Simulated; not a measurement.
## Run report: YbY7Cl24, single-point calculation (part 1 of 2)

YbY7Cl24 (defect cell, 32 atoms in the cell), computed with DFT PBE, scalar-relativistic, plane waves, PAW, spin-polarised.

The structure derives from a Materials Project entry. It belongs to a series of runs on one base structure; here: search for the state of the open shells. Figures and captions count atoms from 1; the log counts them from 0 in places.

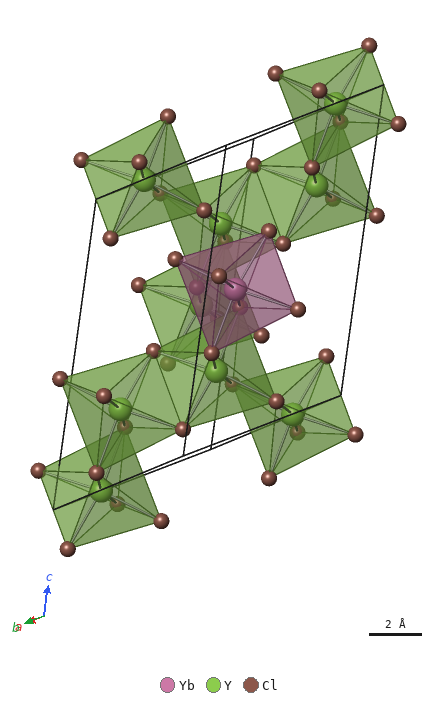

The structure as given in the input (polyhedral view of the cell of the calculation, seen at an oblique angle; polyhedra are completed across the faces of the cell).

Input
```yaml
crystal:
  lattice:
    - [-5.784249809, -6.0459210117, 6.7552125696]
    - [5.784249809, -6.0459210117, -6.7552125696]
    - [8.1948515726, 6.0459210117, 6.7805443444]
  atoms:
    - { symbol: Yb, position: [0.1665958888, 0.6665958888, 0.5], spin: 1.0 }
    - { symbol: "Y", position: [0.6665958888, 0.4165958888, 0.75] }
    - { symbol: "Y", position: [0.1665958888, 0.1665958888, 0.0] }
    - { symbol: "Y", position: [0.6665958888, 0.9165958888, 0.25] }
    - { symbol: "Y", position: [0.8334041112, 0.3334041112, 0.5] }
    - { symbol: "Y", position: [0.3334041112, 0.0834041112, 0.75] }
    - { symbol: "Y", position: [0.8334041112, 0.8334041112, 0.0] }
    - { symbol: "Y", position: [0.3334041112, 0.5834041112, 0.25] }
    - { symbol: Cl, position: [0.2976362464, 0.5117214295, 0.4347958336] }
    - { symbol: Cl, position: [0.7976362464, 0.2617214295, 0.6847958336] }
    - { symbol: Cl, position: [0.2976362464, 0.0117214295, 0.9347958336] }
    - { symbol: Cl, position: [0.7976362464, 0.7617214295, 0.1847958336] }
    - { symbol: Cl, position: [0.576925596, 0.1128404129, 0.3152041664] }
    - { symbol: Cl, position: [0.076925596, 0.8628404129, 0.5652041664] }
    - { symbol: Cl, position: [0.576925596, 0.6128404129, 0.8152041664] }
    - { symbol: Cl, position: [0.076925596, 0.3628404129, 0.0652041664] }
    - { symbol: Cl, position: [0.3890808748, 0.2073261327, 0.5964070075] }
    - { symbol: Cl, position: [0.8890808748, 0.9573261327, 0.8464070075] }
    - { symbol: Cl, position: [0.3890808748, 0.7073261327, 0.0964070075] }
    - { symbol: Cl, position: [0.8890808748, 0.4573261327, 0.3464070075] }
    - { symbol: Cl, position: [0.1109191252, 0.0426738673, 0.1535929925] }
    - { symbol: Cl, position: [0.6109191252, 0.7926738673, 0.4035929925] }
    - { symbol: Cl, position: [0.1109191252, 0.5426738673, 0.6535929925] }
    - { symbol: Cl, position: [0.6109191252, 0.2926738673, 0.9035929925] }
    - { symbol: Cl, position: [0.923074404, 0.1371595871, 0.4347958336] }
    - { symbol: Cl, position: [0.423074404, 0.8871595871, 0.6847958336] }
    - { symbol: Cl, position: [0.923074404, 0.6371595871, 0.9347958336] }
    - { symbol: Cl, position: [0.4230744041, 0.3871595871, 0.1847958336] }
    - { symbol: Cl, position: [0.2023637536, 0.7382785705, 0.3152041664] }
    - { symbol: Cl, position: [0.7023637536, 0.4882785705, 0.5652041664] }
    - { symbol: Cl, position: [0.2023637535, 0.2382785705, 0.8152041664] }
    - { symbol: Cl, position: [0.7023637535, 0.9882785705, 0.0652041664] }
  host:
    lattice:
      - [3.4947753454, -6.0459210117, 0.0063329437]
      - [3.4947753454, 6.0459210117, 0.0063329437]
      - [-2.2894744636, 0.0, 6.7615455133]
    atoms:
      - { symbol: "Y", position: [0.1665958888, 0.8334041112, 0.0] }
      - { symbol: "Y", position: [0.8334041112, 0.1665958888, 0.0] }
      - { symbol: Cl, position: [0.9465172631, 0.5719554207, 0.2207106505] }
      - { symbol: Cl, position: [0.4280445793, 0.0534827369, 0.7792893495] }
      - { symbol: Cl, position: [0.8037331402, 0.8037331402, 0.7781617497] }
      - { symbol: Cl, position: [0.1962668598, 0.1962668598, 0.2218382503] }
      - { symbol: Cl, position: [0.5719554207, 0.9465172631, 0.2207106505] }
      - { symbol: Cl, position: [0.0534827369, 0.4280445793, 0.7792893495] }
basis:
  ecutwfc: 420
  xc_grid: 2
kpoints:
  mp_grid: { grid: [1, 1, 1], shift: [0.0, 0.0, 0.0] }
hamiltonian:
  xc: pbe
scf:
  occupations: { method: gaussian, width: 0.02 }
output:
  forces: true
  stress: false
  eigenvalues: true
  populations: true
  hubbard: { sites: [{ species: Yb, l: f }] }
magnetization:
  spin_polarized: true
```

Machine: 8 threads of Arm Neoverse V1, 24 GiB of memory available, shared host.

Launch command:
```bash
dft run input.yaml --threads 8 --pin off --max-ram 14336MiB --backend cpu --events-out ev --progress --plain --runs-dir out
```

What the program printed
```
Warning: where an SCF of this run starts from atoms to list the orders of its open shells, Yb (site 0, from 0) starts with 0.44 μB on its 4f shell and 0.44 μB on its 5d shell, in the place of the 1.00 μB that the deck gives it: its open shells can hold no more by Hund's first rule. To start from spheres of the given moment, type scf.initial_density.shell_occupations: []
Yb: projections on atomic orbitals take those of the free atom [Kr 4d10] 4f14 5s2 5p6 5d0 6s2, of charge +0.00 (hamiltonian.pseudopotentials.projection_atoms); the dataset's partial waves leave at most 1.5e-4 of an orbital's norm unspanned inside its sphere
Engine: dft, aarch64-unknown-linux-gnu
Pseudopotentials: kind: paw
Pseudopotential: Yb, paw, valence charge 24, recommended cutoff 420 eV (normal), Yb.paw
Pseudopotential: Y, paw, valence charge 11, recommended cutoff 420 eV (normal), Y.paw
Pseudopotential: Cl, paw, valence charge 7, recommended cutoff 420 eV (normal), Cl.paw
Functional definition: PBE
  parameter kappa = 0.804
  parameter beta = 0.06672455060314922
  exchange = pbe_x(kappa = kappa, mu = beta*pi^2/3)
  correlation = pbe_c(beta = beta)
Crystal: 32 atoms, lattice volume = 1143.626 Å³
Basis set: ecut = 420 eV, 22333 PW (Γ), exchange–correlation on 144×144×180 points (8 copies of the dense FFT grid, shifted against one another)
Bands: 167, of which v1, the nominal top of the filled ones, is band 135 counted from 1 (134 counted from 0)
Symmetry: 2 space group operations
Space group: C2 (ITA 5), of the structure as read, at distance tolerance 1.0e-4 Å
Magnetic group: BNS 5.13 (UNI 20), of the structure as read, at distance tolerance 1.0e-4 Å
k-points: 1
Non-local potential: Yb, projectors of the file, l = 0: 3, l = 1: 2, l = 2: 2, l = 3: 3
Non-local potential: Y, projectors of the file, l = 0: 3, l = 1: 2, l = 2: 2, l = 3: 1
Non-local potential: Cl, projectors of the file, l = 0: 2, l = 1: 2, l = 2: 2
PAW form: soft (Blöchl's): semilocal exchange-correlation on the pseudo side does not see the compensation charge
PAW one-centre angular grid: Yb, 590 points (default); XC on 64 Gauss nodes
PAW one-centre angular grid: Y, 590 points (default); XC on 64 Gauss nodes
PAW one-centre angular grid: Cl, 110 points (default); XC on 64 Gauss nodes
Initial density: superposition of atomic densities (chi_scale 0.1, normalization cell, long waves kept (reshape's long-wave potential 0.36 eV rms))
Starting moments: Σ|m| = 1 μB on 1 of 32 sites
Initial wavefunctions: pseudopotential atomic-orbital guess
Functional: x = pbe(κ = 0.804, μ = 0.2195149727645171), c = pbe(β = 0.06672455060314922)
SCF iter   1: F=—  HF=-66733.146333 eV  |F-HF|=—  |Δ(HF+E_count)|=         —  Δρ=2.37e-2 (↑2.21e-2 ↓2.37e-2)  dr2=8.11e1  dr2_m=8.98e-2  M=1.000 μB ∫|m|=1.063 μB  β_m=0.30  ethr=3.10e-3  ⟨swp⟩=6.0  Hψ=1242  notcnv=0
Mixer restart at iter 1: flushing history
preconditioner: auto → Resta (q_TF=auto, 2.144 Å⁻¹)  ε∞=5.2  [insulator: Δε(μ)=0.080 eV  Ē_g=7.643 eV  σ=0.020 eV  W_gap=1.00  n_scr=184 (ndim 8)  ℏωp=15.7 eV  f_vac=0.201  D(μ)=1.21/eV (n_scr^D=0)  ε∞_Penn≈5.2]
spin=Collinear: Resta preconditioning applied to the charge; magnetization (m = ρ↑ − ρ↓) channel mixes plain (no charge-response kernel on spin).
SCF iter   2: F=—  HF=-66721.643059 eV  |F-HF|=—  |Δ(HF+E_count)|=    1.15e1  Δρ=1.18e-2 (↑1.13e-2 ↓1.18e-2)  dr2=2.12e1  dr2_m=7.19e-2  M=1.000 μB ∫|m|=1.014 μB  β_m=0.43  ethr=3.10e-3  ⟨swp⟩=3.0  Hψ=642  notcnv=0  defer=42
SCF iter   3: F=—  HF=-66716.886063 eV  |F-HF|=—  |Δ(HF+E_count)|=    4.76e0  Δρ=7.55e-3 (↑4.45e-3 ↓7.55e-3)  dr2=3.66e0  dr2_m=5.23e-2  M=1.000 μB ∫|m|=1.041 μB  β_m=0.43  ethr=3.10e-3  ⟨swp⟩=3.0  Hψ=552  notcnv=0  defer=47
SCF iter   4: F=—  HF=-66716.369173 eV  |F-HF|=—  |Δ(HF+E_count)|=   5.17e-1  Δρ=2.92e-3 (↑2.92e-3 ↓2.51e-3)  dr2=7.94e-1  dr2_m=3.35e-3  M=1.000 μB ∫|m|=1.043 μB  β_m=0.45  ethr=1.36e-3  ⟨swp⟩=3.0  Hψ=660  notcnv=0  defer=52
SCF iter   5: F=—  HF=-66716.131413 eV  |F-HF|=—  |Δ(HF+E_count)|=   2.38e-1  Δρ=1.43e-3 (↑1.43e-3 ↓1.42e-3)  dr2=1.61e-1  dr2_m=3.56e-4  M=1.000 μB ∫|m|=1.050 μB  β_m=0.63  ethr=2.95e-4  ⟨swp⟩=3.5  Hψ=568  notcnv=0  defer=52
SCF iter   6: F=—  HF=-66716.128287 eV  |F-HF|=—  |Δ(HF+E_count)|=   3.13e-3  Δρ=4.40e-4 (↑4.35e-4 ↓4.40e-4)  dr2=2.45e-2  dr2_m=1.53e-5  M=1.000 μB ∫|m|=1.051 μB  β_m=0.81  ethr=5.99e-5  ⟨swp⟩=5.0  Hψ=682  notcnv=0  defer=52
SCF iter   7: F=—  HF=-66716.133003 eV  |F-HF|=—  |Δ(HF+E_count)|=   4.72e-3  Δρ=1.97e-4 (↑1.52e-4 ↓1.97e-4)  dr2=3.14e-3  dr2_m=4.70e-5  M=1.000 μB ∫|m|=1.050 μB  β_m=0.89  ethr=9.10e-6  ⟨swp⟩=3.0  Hψ=516  notcnv=0  defer=52
SCF iter   8: F=—  HF=-66716.133491 eV  |F-HF|=—  |Δ(HF+E_count)|=   4.88e-4  Δρ=5.66e-5 (↑5.32e-5 ↓5.66e-5)  dr2=4.53e-4  dr2_m=2.16e-6  M=1.000 μB ∫|m|=1.050 μB  β_m=0.95  ethr=1.17e-6  ⟨swp⟩=2.0  Hψ=604  notcnv=0  defer=52
SCF iter   9: F=—  HF=-66716.133520 eV  |F-HF|=—  |Δ(HF+E_count)|=   2.98e-5  Δρ=2.65e-5 (↑1.92e-5 ↓2.65e-5)  dr2=5.77e-5  dr2_m=3.75e-7  M=1.000 μB ∫|m|=1.050 μB  β_m=0.97  ethr=1.68e-7  ⟨swp⟩=2.0  Hψ=539  notcnv=0  defer=52
SCF iter  10: F=—  HF=-66716.133483 eV  |F-HF|=—  |Δ(HF+E_count)|=   3.72e-5  Δρ=7.24e-6 (↑6.66e-6 ↓7.24e-6)  dr2=4.07e-6  dr2_m=2.87e-8  M=1.000 μB ∫|m|=1.050 μB  β_m=0.96  ethr=2.15e-8  ⟨swp⟩=2.0  Hψ=603  notcnv=0  defer=52
SCF iter  11: F=—  HF=-66716.133484 eV  |F-HF|=—  |Δ(HF+E_count)|=   5.57e-7  Δρ=2.11e-6 (↑2.03e-6 ↓2.11e-6)  dr2=4.38e-7  dr2_m=4.46e-9  M=1.000 μB ∫|m|=1.050 μB  β_m=0.98  ethr=1.51e-9  ⟨swp⟩=2.0  Hψ=603  notcnv=0  defer=52
SCF iter  12: F=—  HF=-66716.133484 eV  |F-HF|=—  |Δ(HF+E_count)|=   1.02e-7  Δρ=1.18e-6 (↑9.38e-7 ↓1.18e-6)  dr2=7.70e-8  dr2_m=1.39e-9  M=1.000 μB ∫|m|=1.050 μB  β_m=0.99  ethr=1.63e-10  ⟨swp⟩=2.0  Hψ=537  notcnv=0  defer=52
SCF iter  13: F=-66716.133484 eV  HF=-66716.133484 eV  |F-HF|=1.05e-9  |Δ(HF+E_count)|=   2.93e-8  Δρ=9.59e-7 (↑3.05e-7 ↓9.59e-7)  dr2=1.18e-8  dr2_m=2.75e-9  M=1.000 μB ∫|m|=1.050 μB  ethr=2.86e-11  ⟨swp⟩=13.5  Hψ=1781  notcnv=0
SCF 1 converged in 13 iterations: F = -66716.133484 eV  dr2 = 1.18e-8
  greatest PAW one-centre occupation: 0.997 electrons in one spin orbital (limit 2), on the Yb atom at site 0 (counted from 0), in its partial waves of l = 0
```

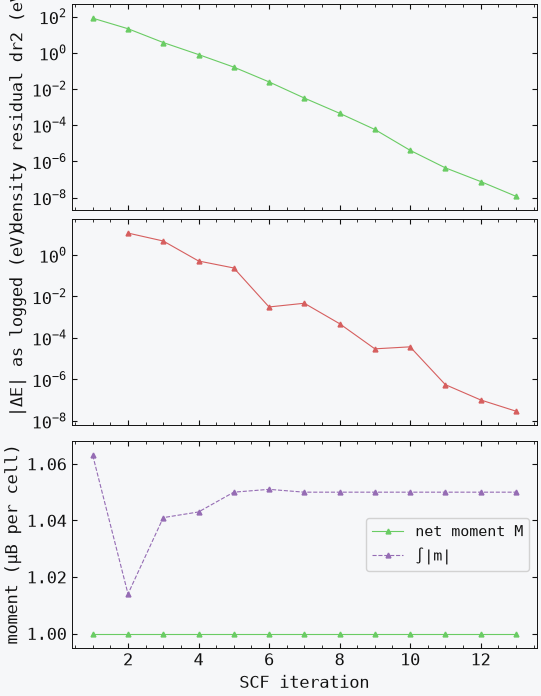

Convergence of the self-consistent field: density residual dr2, size of the energy change and magnetic moment against the SCF iteration. The residual falls at every step. The net moment stays at 1.0 μB per cell.

```
SCF converged after 13 iterations
Magnetization: 1.0000 μB (135.0000 up, 134.0000 down)
Absolute magnetization: 1.0487 μB (∫|ρ↑−ρ↓|, with the PAW one-centre terms)
Spin contamination: 0.0004 ħ² per cell (⟨S²⟩ above its minimum at these occupations)
Per-site moments (μB) at R_I (Å): [(0.729419889415815, 1.0961756132772327), (6.5269351696712805e-6, 1.0961756132772325), (-2.0705361721079395e-5, 1.0961756132772327), (6.526935169715688e-6, 1.0961756132772327), (-0.00057406535041139, 1.0961756132772325), (-0.0005482213177473336, 1.0961756132772327), (-2.1805142999896025e-5, 1.0961756132772331), (-0.000548221317747387, 1.0961756132772327), (0.035773593549635725, 1.0965153209025356), (0.0011527225020386321, 1.0965153209025351), (0.00046190714186557447, 1.096515320902535), (0.00041165411911579645, 1.0965153209025347), (0.001152722502038609, 1.0965153209025353), (0.03577359354963577, 1.0965153209025353), (0.0004116541191159137, 1.0965153209025345), (0.0004619071418655516, 1.0965153209025351), (0.0006649288250948176, 1.0961756132772325), (0.0002881107417437241, 1.0961756132772327), (0.0014375968153830501, 1.0961756132772327), (0.03578397317162502, 1.0961756132772325), (0.00028811074174363695, 1.0961756132772327), (0.0006649288250947502, 1.0961756132772327), (0.035783973171625114, 1.0961756132772327), (0.0014375968153829653, 1.0961756132772327), (0.0016507918403283052, 1.096515320902535), (0.0355844853980231, 1.0965153209025351), (0.0005635808450911254, 1.0965153208393996), (0.0016715324692443039, 1.096515320942034), (0.035584485398023155, 1.0965153209025356), (0.0016507918403282375, 1.0965153209025353), (0.0016715324692443971, 1.096515320942034), (0.000563580845091009, 1.0965153208393994)]
Free energy (F): -66716.133484 eV
Harris-Foulkes:  -66716.133484 eV  (|F-HF|=1.05e-9)
Internal energy: -66716.133484 eV  (E = F + TS)
E sigma→0 (E₀):  -66716.133484 eV
Fermi energy:    0.164454 eV
--- Per-component energies (eV) ---
  E_band       = -2467.373773
  E_kinetic    = 6353.387503
  E_local      = -25878.948395  (includes V_loc(G=0)·N_el)
  E_nonlocal   = 1543.450145
  E_hartree    = 10096.863926
  E_xc         = -3956.083596
  E_vxc        = -4534.923526  (∫ρ·V_xc dr)
  E_paw        = -42932.040749  (= ΣΔE_a)
  E_vpaw       = -144.062631  (= ΣTr[D̂ρ^β])
  E_aug_tail   = 0.002180  (compensation charges beyond the density's cutoff)
  E_ewald      = -11942.764498
  E_smearing   = -0.000000  (= −TS)
  E_closure    = -0.000000  (closes the sum)
  Σ components = -66716.133484   (vs F -66716.133484, Δ=0.00e0)
```

The PBE single point behind this (32 atoms in its input) took 9.4 s of wall time on 8 threads of Arm Neoverse V1. The machine was shared, so the time is rough. The program was a development build.
